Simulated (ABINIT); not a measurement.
Cr: hubbard response calculation (part 1 of 4)

Cr (2 atoms in the cell), computed with Kohn-Sham DFT of a periodic cell, LDA, DFT+U, JTH PAW LDA v2.0, spin-polarised (ABINIT 10.8.3).

The structure derives from a Materials Project entry.

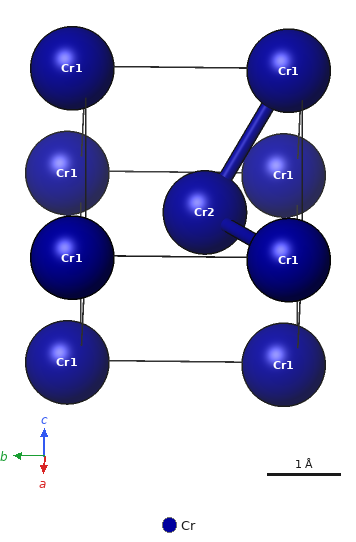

The structure (ball-and-stick view of the cell of the calculation, seen at an oblique angle; atoms are numbered from 1 in the order of the input). An atom can appear more than once, as a periodic image. Near neighbours in the periodic cell (some may lie outside the picture): Cr has 2 Cr at 2.18 to 2.28 Å.

## The input
```
# Datasets
ndtset 3

# Pseudopotentials
pp_dirpath "./"
pseudos "Cr.LDA_PW-JTH.xml"

# Structure
acell 5.610406682 5.610406682 5.610406682
rprim
     1.0000000000     0.0000000000     0.0000000000
     0.0000000000     1.0000000000     0.0000000000
     0.0000000000     0.0000000000     1.0000000000
ntypat 1
znucl 24
natom 2
typat 1 1
chkprim 0
chksymtnons 0
tolsym 1.0e-6
xred
   0.0430310000   0.0612014200   0.0120907500
   0.4569690000   0.4387985800   0.4879092500

# Plane-wave basis
ecut 23.0
pawecutdg 45.0

# k points
kptopt 2
ngkpt 4 4 4
nshiftk 1
shiftk 0.0 0.0 0.0

# Exchange and correlation
ixc 7

# Bands and occupations
nband 20
occopt 3
tsmear 0.2 eV

# Spin
nsppol 2
spinat
     0.0000000000     0.0000000000     3.0000000000
     0.0000000000     0.0000000000     3.0000000000
nsym 1

# DFT+U
usepawu 1
lpawu 2
upawu 0.0 eV
jpawu 0.0 eV
dmatpuopt 3

# SCF cycle
nstep 120
nline 6
tolvrs 1.0e-9

# Output
prteig 0
prtebands 0
prtden 0
prtwf 0

# Linear response
irdwfk 1
macro_uj 1
pawujat 1
pawujv1 -0.1 eV
pawujv2 0.05 eV
pawujv3 0.1 eV
```

## File gs.abi
```
# Pseudopotentials
pp_dirpath "./"
pseudos "Cr.LDA_PW-JTH.xml"

# Structure
acell 5.610406682 5.610406682 5.610406682
rprim
     1.0000000000     0.0000000000     0.0000000000
     0.0000000000     1.0000000000     0.0000000000
     0.0000000000     0.0000000000     1.0000000000
ntypat 1
znucl 24
natom 2
typat 1 1
chkprim 0
chksymtnons 0
tolsym 1.0e-6
xred
   0.0430310000   0.0612014200   0.0120907500
   0.4569690000   0.4387985800   0.4879092500

# Plane-wave basis
ecut 23.0
pawecutdg 45.0

# k points
kptopt 2
ngkpt 4 4 4
nshiftk 1
shiftk 0.0 0.0 0.0

# Exchange and correlation
ixc 7

# Bands and occupations
nband 20
occopt 3
tsmear 0.2 eV

# Spin
nsppol 2
spinat
     0.0000000000     0.0000000000     3.0000000000
     0.0000000000     0.0000000000     3.0000000000
nsym 1

# DFT+U
usepawu 1
lpawu 2
upawu 0.0 eV
jpawu 0.0 eV
dmatpuopt 3

# SCF cycle
nstep 120
nline 6
tolvrs 1.0e-9

# Output
prteig 0
prtebands 0
prtden 0
```

Command:
```bash
abinit gs.abi > log 2>&1
ln -s gso_WFK runi_DS1_WFK
ln -s gso_WFK runi_DS2_WFK
ln -s gso_WFK runi_DS3_WFK
abinit run.abi > log 2>&1
lruj runo_DS1_LRUJ.nc runo_DS2_LRUJ.nc runo_DS3_LRUJ.nc > lruj.log 2>&1
```

## Log
```
.Version 10.8.3 of ABINIT
 DATASET    1 : space group P1 (#  1); Bravais aP (primitive triclinic)
================================================================================
 Values of the parameters that define the memory need for DATASET  1.
     intxc =       0    ionmov =       0      iscf =      17    lmnmax =      18
     lnmax =       6     mgfft =      27  mpssoang =       3    mqgrid =    3001
     natom =       2  nloc_mem =       2    nspden =       2   nspinor =       1
    nsppol =       2      nsym =       1    n1xccc =       1    ntypat =       1
    occopt =       3   xclevel =       1
       mpw =         944          nfft =       19683          nkpt =          36
 PAW method is used; the additional fine FFT grid is defined by:
   mgfftf=        36    nfftf =     46656
================================================================================
================================================================================

 DATASET    2 : space group P1 (#  1); Bravais aP (primitive triclinic)
================================================================================
 Values of the parameters that define the memory need for DATASET  2.
     intxc =       0    ionmov =       0      iscf =      17    lmnmax =      18
     lnmax =       6     mgfft =      27  mpssoang =       3    mqgrid =    3001
     natom =       2  nloc_mem =       2    nspden =       2   nspinor =       1
    nsppol =       2      nsym =       1    n1xccc =       1    ntypat =       1
    occopt =       3   xclevel =       1
       mpw =         944          nfft =       19683          nkpt =          36
 PAW method is used; the additional fine FFT grid is defined by:
   mgfftf=        36    nfftf =     46656
================================================================================
================================================================================

 DATASET    3 : space group P1 (#  1); Bravais aP (primitive triclinic)
================================================================================
 Values of the parameters that define the memory need for DATASET  3.
     intxc =       0    ionmov =       0      iscf =      17    lmnmax =      18
     lnmax =       6     mgfft =      27  mpssoang =       3    mqgrid =    3001
     natom =       2  nloc_mem =       2    nspden =       2   nspinor =       1
    nsppol =       2      nsym =       1    n1xccc =       1    ntypat =       1
    occopt =       3   xclevel =       1
       mpw =         944          nfft =       19683          nkpt =          36
 PAW method is used; the additional fine FFT grid is defined by:
   mgfftf=        36    nfftf =     46656
================================================================================
================================================================================

--------------------------------------------------------------------------------
------------- Echo of variables that govern the present computation ------------
--------------------------------------------------------------------------------
 -outvars: echo values of preprocessed input variables --------
            acell      5.6104066820E+00  5.6104066820E+00  5.6104066820E+00 Bohr
              amu      5.19961000E+01
         atvshift1      -0.00367   -0.00367   -0.00367   -0.00367   -0.00367
                        -0.00367   -0.00367   -0.00367   -0.00367   -0.00367
                         0.00000    0.00000    0.00000    0.00000    0.00000
                         0.00000    0.00000    0.00000    0.00000    0.00000
         atvshift2       0.00184    0.00184    0.00184    0.00184    0.00184
                         0.00184    0.00184    0.00184    0.00184    0.00184
                         0.00000    0.00000    0.00000    0.00000    0.00000
                         0.00000    0.00000    0.00000    0.00000    0.00000
         atvshift3       0.00367    0.00367    0.00367    0.00367    0.00367
                         0.00367    0.00367    0.00367    0.00367    0.00367
                         0.00000    0.00000    0.00000    0.00000    0.00000
                         0.00000    0.00000    0.00000    0.00000    0.00000
          chkprim           0
      chksymtnons           0
           diemix      4.50000000E-01
        dmatpuopt           3
             ecut      2.30000000E+01 Hartree
           irdwfk           1
              ixc           7
           jdtset        1    2    3
           kptopt           2
         kptrlatt        4    0    0      0    4    0      0    0    4
          kptrlen      2.24416267E+01
            lpawu           2
         macro_uj        1
            natom           2
            nband          20
        natvshift        5
           ndtset           3
            ngfft          27      27      27
          ngfftdg          36      36      36
             nkpt          36
            nline           6
           nspden           2
           nsppol           2
            nstep         120
             nsym           1
           ntypat           1
           occopt           3
        pawecutdg      4.50000000E+01 Hartree
           pawujv1    -3.6749322176E-03 Hartree
           pawujv2     1.8374661088E-03 Hartree
           pawujv3     3.6749322176E-03 Hartree
           prtden           0
        prtebands           0
           prteig           0
            prtwf           0
          spgroup           1
           spinat      0.0000000000E+00  0.0000000000E+00  3.0000000000E+00
                       0.0000000000E+00  0.0000000000E+00  3.0000000000E+00
           tolsym      1.00000000E-06
           tolvrs      1.00000000E-09
           tsmear      7.34986444E-03 Hartree
            typat      1  1
          usepawu           1
           useylm           1
           xangst      1.2775470827E-01  1.8170085655E-01  3.5896219913E-02
                       1.3566949707E+00  1.3027488225E+00  1.4485534591E+00
            xcart      2.4142140993E-01  3.4336485572E-01  6.7834024590E-02
                       2.5637819311E+00  2.4618384853E+00  2.7373693164E+00
             xred      4.3031000000E-02  6.1201420000E-02  1.2090750000E-02
                       4.5696900000E-01  4.3879858000E-01  4.8790925000E-01
            znucl       24.00000

================================================================================

 chkinp: Checking input parameters for consistency, jdtset=   1.

 chkinp: Checking input parameters for consistency, jdtset=   2.

 chkinp: Checking input parameters for consistency, jdtset=   3.

================================================================================
== DATASET  1 ==================================================================

--- !DatasetInfo
iteration_state: {dtset: 1, }
dimensions: {natom: 2, nkpt: 36, mband: 20, nsppol: 2, nspinor: 1, nspden: 2, mpw: 944, }
cutoff_energies: {ecut:  23.0, pawecutdg:  45.0, }
electrons: {nelect:   2.80000000E+01, charge:   0.00000000E+00, occopt:   3.00000000E+00, tsmear:   7.34986444E-03, }
meta: {optdriver: 0, ionmov: 0, optcell: 0, iscf: 17, paral_kgb: 0, }
...

 Exchange-correlation functional for the present dataset will be:
  LDA: Perdew-Wang 92 LSD fit to Ceperley-Alder data - ixc=7
  J.P.Perdew and Y.Wang, PRB 45, 13244 (1992)

 Real(R)+Recip(G) space primitive vectors, cartesian coordinates (Bohr,Bohr^-1):
 R(1)=  5.6104067  0.0000000  0.0000000  G(1)=  0.1782402  0.0000000  0.0000000
 R(2)=  0.0000000  5.6104067  0.0000000  G(2)=  0.0000000  0.1782402  0.0000000
 R(3)=  0.0000000  0.0000000  5.6104067  G(3)=  0.0000000  0.0000000  0.1782402
 Unit cell volume ucvol=  1.7659688E+02 bohr^3
 Angles (23,13,12)=  9.00000000E+01  9.00000000E+01  9.00000000E+01 degrees

 Coarse grid specifications (used for wave-functions):

 getcut: wavevector=  0.0000  0.0000  0.0000  ngfft=  27  27  27
         ecut(hartree)=     23.000   => boxcut(ratio)=   2.14659

 Fine grid specifications (used for densities):

 getcut: wavevector=  0.0000  0.0000  0.0000  ngfft=  36  36  36
         ecut(hartree)=     45.000   => boxcut(ratio)=   2.12489

--- Pseudopotential description ------------------------------------------------
- pspini: atom type   1  psp file is ./Cr.LDA_PW-JTH.xml
 Pseudopotential format is: paw10
 basis_size (lnmax)=  6 (lmn_size= 18), orbitals=   0   0   1   1   2   2
 Spheres core radius: rc_sph= 2.10817612
 Shapefunction is SIN type: shapef(r)=[sin(pi*r/rshp)/(pi*r/rshp)]**2
 Radius for shape functions =  1.80035846
 Compensation charge density is not taken into account in XC energy/potential

   1.49066129E+03                                ecore*ucvol(ha*bohr**3)
--------------------------------------------------------------------------------

-inwffil : will read wavefunctions from disk file runi_DS1_WFK

 ******************************************
 DFT+U Method used: FLL
 ******************************************

================================================================================

--- !BeginCycle
iteration_state: {dtset: 1, }
solver: {iscf: 17, nstep: 120, nline: 6, wfoptalg: 10, }
tolerances: {tolvrs: 1.00E-09, }
...

     iter   Etot(hartree)      deltaE(h)  residm     nres2   difmagsph maxmagsph
 ETOT  1  -175.03562684378    -1.750E+02 4.628E-08 3.199E-01 1.206E-05 1.206E-05
 ETOT  2  -175.04135286650    -5.726E-03 2.547E-06 1.201E+01 8.312E-07 1.123E-05
 ETOT  3  -175.03536101722     5.992E-03 6.341E-04 4.394E-02 3.588E-07 1.159E-05
 ETOT  4  -175.03546755212    -1.065E-04 1.793E-06 1.606E-02 1.216E-08 1.160E-05
 ETOT  5  -175.03545985920     7.693E-06 3.742E-07 1.961E-03 1.922E-07 1.141E-05
 ETOT  6  -175.03545945043     4.088E-07 7.013E-08 4.731E-04 6.727E-07 1.074E-05
 ETOT  7  -175.03545946215    -1.171E-08 1.610E-09 5.038E-04 1.745E-07 1.056E-05
 ETOT  8  -175.03545946837    -6.218E-09 1.705E-10 5.185E-04 3.186E-08 1.059E-05
 ETOT  9  -175.03545945794     1.043E-08 1.135E-10 4.693E-04 1.892E-07 1.041E-05
 ETOT 10  -175.03545941104     4.689E-08 1.457E-09 3.053E-04 8.974E-07 9.508E-06
 ETOT 11  -175.03545941261    -1.567E-09 4.006E-11 3.079E-04 2.294E-08 9.485E-06
 ETOT 12  -175.03545956655    -1.539E-07 2.312E-08 4.736E-04 6.747E-06 2.900E-06
 ETOT 13  -175.03545954639     2.017E-08 2.856E-08 4.164E-04 6.239E-06 3.484E-06
 ETOT 14  -175.03545934338     2.030E-07 8.059E-09 1.458E-05 1.190E-06 4.674E-06
 ETOT 15  -175.03545934971    -6.324E-09 3.290E-10 9.644E-06 2.052E-06 2.622E-06
 ETOT 16  -175.03545934680     2.901E-09 1.752E-10 1.796E-06 1.123E-06 1.499E-06
 ETOT 17  -175.03545934641     3.949E-10 4.710E-11 2.450E-08 3.383E-07 1.160E-06
 ETOT 18  -175.03545934644    -2.754E-11 9.709E-13 3.892E-08 8.946E-08 1.250E-06
 ETOT 19  -175.03545934642     1.739E-11 2.200E-13 1.651E-09 1.649E-07 1.085E-06
 ETOT 20  -175.03545934642    -2.842E-13 1.887E-13 3.968E-09 4.786E-08 1.037E-06
 ETOT 21  -175.03545934642     8.527E-13 6.322E-14 7.138E-10 3.138E-08 1.006E-06

 At SCF step   21       nres2   =  7.14E-10 < tolvrs=  1.00E-09 =>converged.

 Cartesian components of stress tensor (hartree/bohr^3)
  sigma(1 1)=  8.28980079E-04  sigma(3 2)= -1.97185814E-05
  sigma(2 2)=  8.49688379E-04  sigma(3 1)= -2.76364687E-05
  sigma(3 3)=  8.50114544E-04  sigma(2 1)= -6.50099790E-06

--- !ResultsGS
iteration_state: {dtset: 1, }
comment   : Summary of ground state results
lattice_vectors:
- [  5.6104067,   0.0000000,   0.0000000, ]
- [  0.0000000,   5.6104067,   0.0000000, ]
- [  0.0000000,   0.0000000,   5.6104067, ]
lattice_lengths: [   5.61041,    5.61041,    5.61041, ]
lattice_angles: [ 90.000,  90.000,  90.000, ] # degrees, (23, 13, 12)
lattice_volume:   1.7659688E+02
convergence: {deltae:  8.527E-13, res2:  7.138E-10, residm:  6.322E-14, diffor: null, }
etotal    :  -1.75035459E+02
entropy   :   0.00000000E+00
fermie    :   3.23360824E-01
cartesian_stress_tensor: # hartree/bohr^3
- [  8.28980079E-04,  -6.50099790E-06,  -2.76364687E-05, ]
- [ -6.50099790E-06,   8.49688379E-04,  -1.97185814E-05, ]
- [ -2.76364687E-05,  -1.97185814E-05,   8.50114544E-04, ]
pressure_GPa:  -2.4800E+01
xred      :
- [  4.3031E-02,   6.1201E-02,   1.2091E-02, Cr]
- [  4.5697E-01,   4.3880E-01,   4.8791E-01, Cr]
cartesian_forces: # hartree/bohr
- [ -1.42694967E-02,  -2.34511215E-02,  -5.64977558E-03, ]
- [  1.42694967E-02,   2.34511215E-02,   5.64977558E-03, ]
force_length_stats: {min:   2.80266587E-02, max:   2.80266587E-02, mean:   2.80266587E-02, }
...

 Integrated electronic and magnetization densities in atomic spheres:
 ------------------------------------------------------------------------------------------------------------
 Radius=ratsph(iatom), smearing ratsm=  0.0000. Diff(up-dn)=approximate z local magnetic moment.
    Atom    Radius    up_density   dn_density  Total(up+dn)  Diff(up-dn)
    1 Cr   2.10818     6.095837     6.095838     12.191676    -0.000001
    2 Cr   2.10818     6.090783     6.090782     12.181565     0.000001
 ------------------------------------------------------------------------------------------------------------
  Sum:                12.186620    12.186620     24.373241    -0.000000
 Total magnetization (from the atomic spheres):               -0.000000
 Total magnetization (exact up - dn):                         -0.000000

 ---------- DFT+U DATA ---------------------------------------------------

 ====== For Atom     1, occupations for correlated orbitals. lpawu =   2

 Atom   1. Occ. for lpawu and for spin  1 =   1.88336
 Atom   1. Occ. for lpawu and for spin  2 =   1.88337
 => On atom   1,  local Mag. for lpawu is        0.000001

 == Occupation matrix for correlated orbitals:

 Occupation matrix for spin  1
     0.41375    0.00576    0.02040    0.00946    0.00047
     0.00576    0.42780   -0.00241    0.03488    0.00419
     0.02040   -0.00241    0.29225   -0.00186    0.00484
     0.00946    0.03488   -0.00186    0.44919   -0.00228
     0.00047    0.00419    0.00484   -0.00228    0.30038

 Occupation matrix for spin  2
     0.41375    0.00576    0.02040    0.00946    0.00047
     0.00576    0.42780   -0.00241    0.03488    0.00419
     0.02040   -0.00241    0.29225   -0.00186    0.00484
     0.00946    0.03488   -0.00186    0.44919   -0.00228
     0.00047    0.00419    0.00484   -0.00228    0.30038

 ====== For Atom     2, occupations for correlated orbitals. lpawu =   2

 Atom   2. Occ. for lpawu and for spin  1 =   1.87700
 Atom   2. Occ. for lpawu and for spin  2 =   1.87700
 => On atom   2,  local Mag. for lpawu is       -0.000001

 == Occupation matrix for correlated orbitals:
```

Run time: a run of the ABINIT calculation behind this (2 atoms in its input) took 4.8 min of wall time on one thread of Arm Neoverse V1. The host was shared with other jobs, which can slow a run.
